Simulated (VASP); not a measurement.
# CaNi3: structure and properties in VASP, part 5 of 8

Aim: relax CaNi3 with LDA, compute its properties on that cell and hold them against experiment. The start is a computed cell from the Materials Project.

VASP 6.6.1; LDA, spin-polarised from a ferromagnetic start; plane waves and PAW (Ca_sv, Ni).

So far. Step 4 (Single point with fields (LDA)): In this run the pressure is 0.09 GPa, small enough to go on. Step 5 (Band structure (LDA)): There is no gap at this level.

**6. Total and projected DOS (LDA)**

A density of states needs more k-points than a total energy; ISMEAR = -5 takes tetrahedra, and LORBIT projects the states on the PAW spheres. The mesh is finer than in the run before.

The input, INCAR:

```
SYSTEM = CaNi3
PREC = Accurate
ENCUT = 400
EDIFF = 1E-06
NELM = 100
ISMEAR = -5
SIGMA = 0.2
LREAL = .FALSE.
ALGO = Normal
GGA = CA
NBANDS = 97
ISPIN = 2
MAGMOM = -0.007 -0.007 -0.005 0.091 0.091 0.091 0.091 0.091 0.091 0.157 0.157 0.034
LASPH = .TRUE.
LMAXMIX = 4
LORBIT = 11
LWAVE = .FALSE.
LCHARG = .FALSE.
KPAR = 8
NEDOS = 2001
```

The input, POSCAR:

```
CaNi3
1.0
    2.4228103550      4.1964306319      0.0000000000
   -2.4228103550      4.1964306319      0.0000000000
    0.0000000000     -2.7976204212      7.8329250654
Ca Ni
3 9
Direct
    0.8598025900      0.8598025900      0.5794077702
    0.1401974100      0.1401974100      0.4205922298
    0.0000000000      0.0000000000      0.0000000000
    0.9178248805      0.4194099761      0.7566448327
    0.4194099761      0.4194099761      0.7566448327
    0.4194099761      0.9178248805      0.7566448327
    0.0821751195      0.5805900239      0.2433551673
    0.5805900239      0.5805900239      0.2433551673
    0.5805900239      0.0821751195      0.2433551673
    0.6675142005      0.6675142005      0.0025426017
    0.3324857995      0.3324857995      0.9974573983
    0.5000000000      0.5000000000      0.5000000000
```

The input, KPOINTS:

```
Automatic mesh
0
Gamma
7 7 7
0 0 0
```

Potentials, in the order of the species: Ca_sv and Ni (LDA family, release 64).

Command:

```sh
> mpirun -np 8 vasp_std
```

Log:

```text
[... set-up lines as in an earlier step ...]
 entering main loop
       N       E                     dE             d eps       ncg     rms          rms(c)
DAV:   1     0.100835384000E+04    0.10084E+04   -0.40787E+04 17072   0.134E+03
DAV:   2     0.343965714340E+02   -0.97396E+03   -0.91328E+03 17072   0.353E+02
DAV:   3    -0.761991680437E+02   -0.11060E+03   -0.95372E+02 18309   0.132E+02
DAV:   4    -0.847480520681E+02   -0.85489E+01   -0.83244E+01 26150   0.329E+01
DAV:   5    -0.851890537496E+02   -0.44100E+00   -0.43784E+00 25480   0.552E+00    0.422E+01
DAV:   6    -0.121267385396E+03   -0.36078E+02   -0.24065E+02 19974   0.151E+02    0.697E+01
DAV:   7    -0.743141017391E+02    0.46953E+02   -0.93280E+01 20179   0.771E+01    0.198E+01
DAV:   8    -0.723132341132E+02    0.20009E+01   -0.16164E+01 22291   0.455E+01    0.347E+01
DAV:   9    -0.688925013922E+02    0.34207E+01   -0.58199E+01 21299   0.285E+01    0.915E+00
DAV:  10    -0.693656732570E+02   -0.47317E+00   -0.73752E+00 20905   0.266E+01    0.114E+01
DAV:  11    -0.682716555880E+02    0.10940E+01   -0.12390E+00 22663   0.185E+01    0.366E+00
DAV:  12    -0.681894235378E+02    0.82232E-01   -0.62386E-01 27176   0.715E+00    0.206E+00
DAV:  13    -0.681747097639E+02    0.14714E-01   -0.23756E-01 21082   0.415E+00    0.949E-01
DAV:  14    -0.681744987021E+02    0.21106E-03   -0.54323E-02 21021   0.182E+00    0.393E-01
DAV:  15    -0.681751261199E+02   -0.62742E-03   -0.68328E-03 23678   0.597E-01    0.408E-01
DAV:  16    -0.681754163551E+02   -0.29024E-03   -0.54914E-04 25972   0.151E-01    0.382E-01
DAV:  17    -0.681769541825E+02   -0.15378E-02   -0.11533E-03 21478   0.240E-01    0.351E-01
DAV:  18    -0.681765813808E+02    0.37280E-03   -0.17483E-04 21852   0.815E-02    0.345E-01
DAV:  19    -0.681762195759E+02    0.36180E-03   -0.31939E-05 20775   0.365E-02    0.340E-01
DAV:  20    -0.681724188690E+02    0.38007E-02   -0.21517E-02 19820   0.109E+00    0.264E-01
DAV:  21    -0.681724465410E+02   -0.27672E-04   -0.24282E-03 20382   0.369E-01    0.163E-01
DAV:  22    -0.681724228237E+02    0.23717E-04   -0.41214E-04 20802   0.185E-01    0.794E-02
DAV:  23    -0.681724492922E+02   -0.26468E-04   -0.13219E-04 22900   0.771E-02    0.464E-02
DAV:  24    -0.681724647277E+02   -0.15435E-04   -0.22442E-05 21251   0.357E-02    0.320E-02
DAV:  25    -0.681724624227E+02    0.23050E-05   -0.87483E-06 15322   0.193E-02    0.257E-02
DAV:  26    -0.681724634018E+02   -0.97906E-06   -0.32772E-06 10836   0.169E-02
   1 F= -.68172463E+02 E0= -.68172463E+02  d E =0.000000E+00  mag=    -0.0006
 -----------------------------------------------------------------------------
|                                                                             |
|           W    W    AA    RRRRR   N    N  II  N    N   GGGG   !!!           |
|           W    W   A  A   R    R  NN   N  II  NN   N  G    G  !!!           |
|           W    W  A    A  R    R  N N  N  II  N N  N  G       !!!           |
|           W WW W  AAAAAA  RRRRR   N  N N  II  N  N N  G  GGG   !            |
|           WW  WW  A    A  R   R   N   NN  II  N   NN  G    G                |
|           W    W  A    A  R    R  N    N  II  N    N   GGGG   !!!           |
|                                                                             |
|     Tetrahedron method does not include variations of the Fermi             |
|     occupations, so forces and stress will be inaccurate. We suggest        |
|     using a different smearing scheme ISMEAR = 1 or 2 for metals in         |
|     relaxations.                                                            |
|                                                                             |
 -----------------------------------------------------------------------------
```

The job ended after 2.6 min (8 MPI ranks of Intel Xeon 6975P-C (Granite Rapids), shared host; peak memory 5.2 GiB; 20 min of CPU time).

From OUTCAR (step 6):

```text
   k-points           NKPTS =     44   k-points in BZ     NKDIM =     44   number of bands    NBANDS=     97

   NELECT =     120.0000    total number of electrons

 E-fermi :   7.2770

 spin component 1
 k-point     1 :       0.0000    0.0000    0.0000
  band No.  band energies     occupation
    ...
     54       6.7076      1.00000
     55       6.8183      1.00000
     56       6.8183      1.00000
     57       7.2214      1.00000
     58       7.2214      1.00000
     59       7.4798     -0.37446
     60       7.4798      0.00000
     61       8.1619      0.00000
     62       8.2895      0.00000
     63       8.5922      0.00000
    ...

 k-point     2 :       0.1429    0.0000   -0.0000
  band No.  band energies     occupation
    ...
     55       6.7876      1.00000
     56       6.8250      1.00000
     57       7.0055      1.00000
     58       7.1917      1.00000
     59       7.2424      0.84722
     60       7.3712      0.11655
     61       7.5064     -0.04408
     62       7.6511      0.00000
     63       8.5376      0.00000
     64       8.8103      0.00000
    ...

  Total        0.0677447      0.0677447      0.1582371      0.0000000      0.0000000      0.0000000
  in kB        0.6814479      0.6814479      1.5917160      0.0000000      0.0000000      0.0000000
  external PRESSURE =       0.9848706 kB  Pullay stress =       0.0000000 kB

 POSITION                                       TOTAL-FORCE (eV/Angst)
 -----------------------------------------------------------------------------------
      0.00000      5.59524      4.53846         0.000000     -0.000000     -0.014870
      0.00000      0.00000      3.29447         0.000000      0.000000      0.014870
      0.00000      0.00000      0.00000         0.000000      0.000000     -0.000000
      1.20756      3.49481      5.92674         0.011740      0.006778     -0.006327
      0.00000      1.40324      5.92674         0.000000     -0.013556     -0.006327
     -1.20756      3.49481      5.92674        -0.011740      0.006778     -0.006327
     -1.20756      2.10043      1.90618        -0.011740     -0.006778      0.006327
      0.00000      4.19200      1.90618         0.000000      0.013556      0.006327
      1.20756      2.10043      1.90618         0.011740     -0.006778      0.006327
      0.00000      5.59524      0.01992         0.000000     -0.000000     -0.013902
      0.00000      0.00000      7.81301         0.000000      0.000000      0.013902
      0.00000      2.79762      3.91646        -0.000000      0.000000     -0.000000
 -----------------------------------------------------------------------------------
    total drift:                                0.000000      0.000000      0.000000

  FREE ENERGIE OF THE ION-ELECTRON SYSTEM (eV)
  ---------------------------------------------------
  free  energy   TOTEN  =       -68.1724634018 eV

  energy  without entropy=      -68.1724634018  energy(sigma->0) =      -68.17246340

 magnetization (x)
# of ion       s       p       d       tot
------------------------------------------
    1       -0.000  -0.000  -0.000  -0.000
    2       -0.000  -0.000  -0.000  -0.000
    3       -0.000  -0.000  -0.000  -0.000
    4       -0.000  -0.000   0.000   0.000
    5       -0.000  -0.000   0.000   0.000
    6       -0.000  -0.000   0.000   0.000
    7       -0.000  -0.000   0.000   0.000
    8       -0.000  -0.000   0.000   0.000
    9       -0.000  -0.000   0.000   0.000
   10       -0.000  -0.000   0.000   0.000
   11       -0.000  -0.000   0.000   0.000
   12       -0.000  -0.000   0.000   0.000
--------------------------------------------------
tot         -0.000  -0.000   0.003   0.003

[... 6 parts as in an earlier step ...]

[... 15 further parts left out ...]
```

With tetrahedra the forces and stress of a metal are not exact derivatives of the energy.

Numbers from this step:

```yaml
scf_cycles: 26
irreducible_k_points: 44
free_energy_toten: -68.1725 eV
fermi_energy: 7.277 eV
pressure: 0.09849 GPa
dos_at_the_fermi_level: 17.44 states/eV/cell
```

The density of states has structure finer than the step of the table below, so its rows give means over 1 eV, whole bins alone (the curve runs from -12.0 to 1.51 eV). Peaks (eV: height): total -2.7: 32.3, -2.3: 33.5, -2.1: 29.5, -0.9: 39.9; Ni d -2.7: 26.7, -2.3: 27.9, -0.9: 36.5, 0.0: 16.1; Ni p -3.0: 1.27, -2.7: 1.44, -2.3: 1.42, -2.1: 1.46; Ni s -5.9: 1.28, -4.7: 1.32, -4.2: 1.59, -3.4: 2.00; Ca d -3.4: 0.319, -3.0: 0.319, -1.7: 0.468, -1.3: 0.462.

States under -12.0 eV and over 1.5 eV are left out; both spin channels agree and are summed. Table of density of states by energy, zero at the Fermi level; means over each step; values in states/eV/cell:

| energy (eV) | total | Ni d | Ni p | Ni s | Ca d |
| --- | --- | --- | --- | --- | --- |
| -9 | 0 | 0 | 0 | 0 | 0 |
| -8 | 0.0131 | 4.1e-4 | 1.2e-4 | 0.00789 | 7.0e-7 |
| -7 | 0.771 | 0.0373 | 0.0316 | 0.448 | 0.00109 |
| -6 | 1.87 | 0.180 | 0.150 | 0.984 | 0.00905 |
| -5 | 2.36 | 0.465 | 0.282 | 0.991 | 0.0368 |
| -4 | 5.73 | 3.18 | 0.397 | 0.973 | 0.0981 |
| -3 | 22.1 | 17.1 | 0.980 | 0.872 | 0.239 |
| -2 | 26.2 | 21.5 | 1.25 | 0.377 | 0.359 |
| -1 | 29.0 | 25.9 | 0.760 | 0.241 | 0.336 |
| 0 | 12.3 | 10.6 | 0.577 | 0.209 | 0.157 |
| 1 | 4.68 | 1.97 | 0.885 | 0.213 | 0.395 |

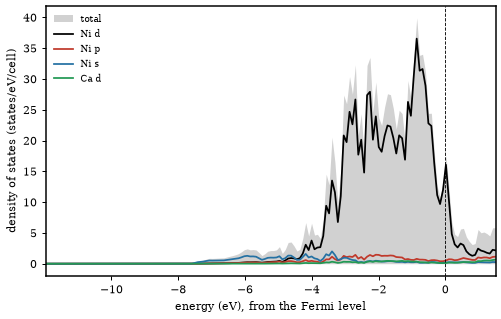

Density of states against energy.

The finer mesh and the other smearing move the Fermi level by +0.02 eV from the 5×5×5 run, a small shift, which tests the Fermi level alone. Of the states within 0.3 eV of the Fermi level, the largest shares in the PAW spheres are Ni d 86 %. The rest lies in smaller channels or between the spheres.

**7. Volume scan with LDA, volume scale 0.94**

An equation of state needs energies on both sides of the minimum, all on one mesh and cutoff.

Changes to INCAR since step 6:

```diff
@@ -5,3 +5,3 @@
 NELM = 100
-ISMEAR = -5
+ISMEAR = 1
 SIGMA = 0.2
@@ -10,3 +10,3 @@
 GGA = CA
-NBANDS = 97
+NBANDS = 81
 ISPIN = 2
@@ -19,2 +19,2 @@
 KPAR = 8
-NEDOS = 2001
+ISIF = 2
```

Changes to POSCAR since step 6:

```diff
@@ -2,5 +2,5 @@
 1.0
-    2.4228103550      4.1964306319      0.0000000000
-   -2.4228103550      4.1964306319      0.0000000000
-    0.0000000000     -2.7976204212      7.8329250654
+    2.3733513678      4.1107651532      0.0000000000
+   -2.3733513678      4.1107651532      0.0000000000
+    0.0000000000     -2.7405101021      7.6730245847
 Ca Ni
```

The input, KPOINTS:

```
Automatic mesh
0
Gamma
5 5 5
0 0 0
```

Command:

```sh
> mpirun -np 8 vasp_std
```

Log:

```text
[... set-up lines as in an earlier step ...]
 entering main loop
       N       E                     dE             d eps       ncg     rms          rms(c)
DAV:   1     0.103555136150E+04    0.10356E+04   -0.43167E+04  6156   0.163E+03
DAV:   2     0.298864074119E+02   -0.10057E+04   -0.96177E+03  6156   0.419E+02
DAV:   3    -0.766482804222E+02   -0.10653E+03   -0.95107E+02  7109   0.157E+02
DAV:   4    -0.850497220035E+02   -0.84014E+01   -0.82398E+01 10234   0.366E+01
DAV:   5    -0.854457954406E+02   -0.39607E+00   -0.39523E+00  9920   0.657E+00    0.432E+01
DAV:   6    -0.116344091508E+03   -0.30898E+02   -0.33063E+02  7394   0.182E+02    0.693E+01
DAV:   7    -0.741591522902E+02    0.42185E+02   -0.13395E+02  7066   0.997E+01    0.210E+01
DAV:   8    -0.713213737011E+02    0.28378E+01   -0.27680E+01  8374   0.584E+01    0.307E+01
DAV:   9    -0.685658221886E+02    0.27556E+01   -0.56684E+01  8380   0.405E+01    0.864E+00
DAV:  10    -0.681611559162E+02    0.40467E+00   -0.41158E+00  9194   0.222E+01    0.668E+00
DAV:  11    -0.679479150029E+02    0.21324E+00   -0.14645E+00  8866   0.161E+01    0.373E+00
DAV:  12    -0.678362130133E+02    0.11170E+00   -0.33999E-01  8629   0.572E+00    0.129E+00
DAV:  13    -0.678249145250E+02    0.11298E-01   -0.12234E-01  8827   0.260E+00    0.710E-01
DAV:  14    -0.678277325514E+02   -0.28180E-02   -0.69918E-02  7708   0.214E+00    0.399E-01
DAV:  15    -0.678269059368E+02    0.82661E-03   -0.40970E-03  8791   0.337E-01    0.299E-01
DAV:  16    -0.678261657454E+02    0.74019E-03   -0.16262E-03  9277   0.410E-01    0.891E-02
DAV:  17    -0.678261949781E+02   -0.29233E-04   -0.51897E-04  7592   0.152E-01    0.660E-02
DAV:  18    -0.678262116443E+02   -0.16666E-04   -0.66347E-05  9391   0.709E-02    0.726E-02
DAV:  19    -0.678261919637E+02    0.19681E-04   -0.26272E-05  7374   0.718E-02    0.449E-02
DAV:  20    -0.678261791952E+02    0.12768E-04   -0.24903E-05  9402   0.576E-02    0.150E-02
DAV:  21    -0.678261817862E+02   -0.25910E-05   -0.12413E-05  7549   0.256E-02    0.123E-02
DAV:  22    -0.678261831554E+02   -0.13692E-05   -0.37370E-06  4903   0.118E-02    0.126E-02
DAV:  23    -0.678261864819E+02   -0.33265E-05   -0.71627E-06  5878   0.296E-02    0.149E-02
DAV:  24    -0.678261903251E+02   -0.38432E-05   -0.14406E-05  7020   0.328E-02    0.175E-02
DAV:  25    -0.678261912945E+02   -0.96940E-06   -0.13214E-05  6632   0.328E-02    0.109E-02
DAV:  26    -0.678261919370E+02   -0.64245E-06   -0.11520E-05  7016   0.327E-02    0.524E-03
DAV:  27    -0.678261927627E+02   -0.82567E-06   -0.79382E-06  5317   0.194E-02
   1 F= -.67826193E+02 E0= -.67821948E+02  d E =-.127338E-01  mag=     0.0012
```

Wall time 63 s (8 MPI ranks); peak memory 2.9 GiB.

OUTCAR, selected parts (step 7):

```text
   k-points           NKPTS =     19   k-points in BZ     NKDIM =     19   number of bands    NBANDS=     81

   ENCUT  =  400.0 eV  29.40 Ry    5.42 a.u.   7.74  7.74 13.29*2*pi/ulx,y,z

   NELECT =     120.0000    total number of electrons

 E-fermi :   7.9691

 spin component 1
 k-point     1 :       0.0000    0.0000    0.0000
  band No.  band energies     occupation
    ...
     54       7.3678      1.00009
     55       7.4721      1.00124
     56       7.4721      1.00124
     57       7.9245      0.68348
     58       7.9245      0.68347
     59       8.2243     -0.03508
     60       8.2246     -0.03506
     61       8.8615     -0.00000
     62       9.0280     -0.00000
     63       9.3904     -0.00000
    ...

 k-point     2 :       0.2000   -0.0000    0.0000
  band No.  band energies     occupation
    ...
     56       7.5010      1.00229
     57       7.5991      1.01259
     58       7.7711      1.02405
     59       7.8425      0.93423
     60       7.9447      0.60242
     61       8.0376      0.22792
     62       8.0647      0.14226
     63       9.4178     -0.00000
     64       9.5487     -0.00000
     65       9.6148     -0.00000
    ...

  Total        9.3206329      9.3206329     10.0370670      0.0000000      0.0000000      0.0000000
  in kB       99.7412240     99.7412240    107.4078725      0.0000000      0.0000000      0.0000000
  external PRESSURE =     102.2967735 kB  Pullay stress =       0.0000000 kB

 POSITION                                       TOTAL-FORCE (eV/Angst)
 -----------------------------------------------------------------------------------
      0.00000      5.48102      4.44581         0.000000     -0.000000     -0.054313
      0.00000      0.00000      3.22721         0.000000      0.000000      0.054313
      0.00000      0.00000      0.00000         0.000000      0.000000      0.000000
      1.18291      3.42347      5.80575         0.077695      0.044857     -0.149733
      0.00000      1.37460      5.80575         0.000000     -0.089715     -0.149733
     -1.18291      3.42347      5.80575        -0.077695      0.044857     -0.149733
     -1.18291      2.05755      1.86727        -0.077695     -0.044857      0.149733
      0.00000      4.10642      1.86727         0.000000      0.089715      0.149733
      1.18291      2.05755      1.86727         0.077695     -0.044857      0.149733
      0.00000      5.48102      0.01951         0.000000     -0.000000     -0.045483
      0.00000      0.00000      7.65352         0.000000      0.000000      0.045483
      0.00000      2.74051      3.83651         0.000000      0.000000      0.000000
 -----------------------------------------------------------------------------------
    total drift:                                0.000000      0.000000      0.000000

  FREE ENERGIE OF THE ION-ELECTRON SYSTEM (eV)
  ---------------------------------------------------
  free  energy   TOTEN  =       -67.8261927627 eV

  energy  without entropy=      -67.8134589887  energy(sigma->0) =      -67.82194817

 magnetization (x)
# of ion       s       p       d       tot
------------------------------------------
    1       -0.000  -0.000  -0.000  -0.000
    2       -0.000  -0.000  -0.000  -0.000
    3       -0.000  -0.000  -0.000  -0.000
    4       -0.000  -0.000   0.001   0.001
    5       -0.000  -0.000   0.001   0.001
    6       -0.000  -0.000   0.001   0.001
    7       -0.000  -0.000   0.001   0.001
    8       -0.000  -0.000   0.001   0.001
    9       -0.000  -0.000   0.001   0.001
   10        0.000  -0.000   0.002   0.002
   11        0.000  -0.000   0.002   0.002
   12       -0.000  -0.000   0.000   0.000
--------------------------------------------------
tot         -0.000  -0.000   0.009   0.009

[... 2 parts as in an earlier step ...]

[... 18 further parts left out ...]
```

The scan keeps the cell's shape and the fractional positions fixed.

This step gave:

| Item | Value |
| --- | --- |
| SCF cycles | 27 |
| bands | 81 |
| irreducible k-points | 19 |
| free energy (TOTEN) | -67.8262 eV |
| energy at zero smearing | -67.8219 eV |
| Fermi energy | 7.969 eV |
| pressure | 10.23 GPa |

Force by atom:

| atom | x (eV/Å) | y (eV/Å) | z (eV/Å) | size |
| --- | --- | --- | --- | --- |
| Ca1 | 0.000 | 0.000 | -0.054 | 0.054 |
| Ca2 | 0.000 | 0.000 | 0.054 | 0.054 |
| Ca3 | 0.000 | 0.000 | 0.000 | 0.000 |
| Ni4 | 0.078 | 0.045 | -0.150 | 0.175 |
| Ni5 | 0.000 | -0.090 | -0.150 | 0.175 |
| Ni6 | -0.078 | 0.045 | -0.150 | 0.175 |
| Ni7 | -0.078 | -0.045 | 0.150 | 0.175 |
| Ni8 | 0.000 | 0.090 | 0.150 | 0.175 |
| Ni9 | 0.078 | -0.045 | 0.150 | 0.175 |
| Ni10 | 0.000 | 0.000 | -0.045 | 0.045 |
| Ni11 | 0.000 | 0.000 | 0.045 | 0.045 |
| Ni12 | 0.000 | 0.000 | 0.000 | 0.000 |

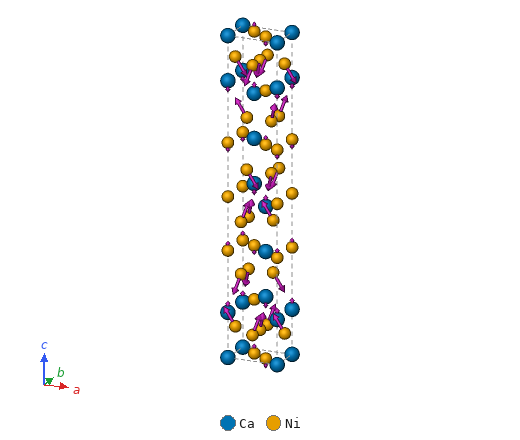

Force as arrows, the longest 0.175 eV/Å. Some periodic images of atoms are drawn too.

The pressure here is 10.23 GPa.

(Part 5 of 8 ends here.)

[Lines on the potential files, build, host, timing and source positions are cut from VASP's logs without a mark.]

[Logs are printed without paths, hosts, clocks, repeated set-up lines and the standing remarks that a program may print on its own settings, such as how far it seeks lower states.]

[Hosts, paths, dates, database ids (printed as entryN), source tags and the programs' standing remarks are cut or masked in the printed files.]

[A measured line is paired with the nearest computed mode of its activity, which favours agreement.]

[In band tables of VASP the shares of atoms and orbitals are scaled to a sum of 1 inside the atoms' spheres.]
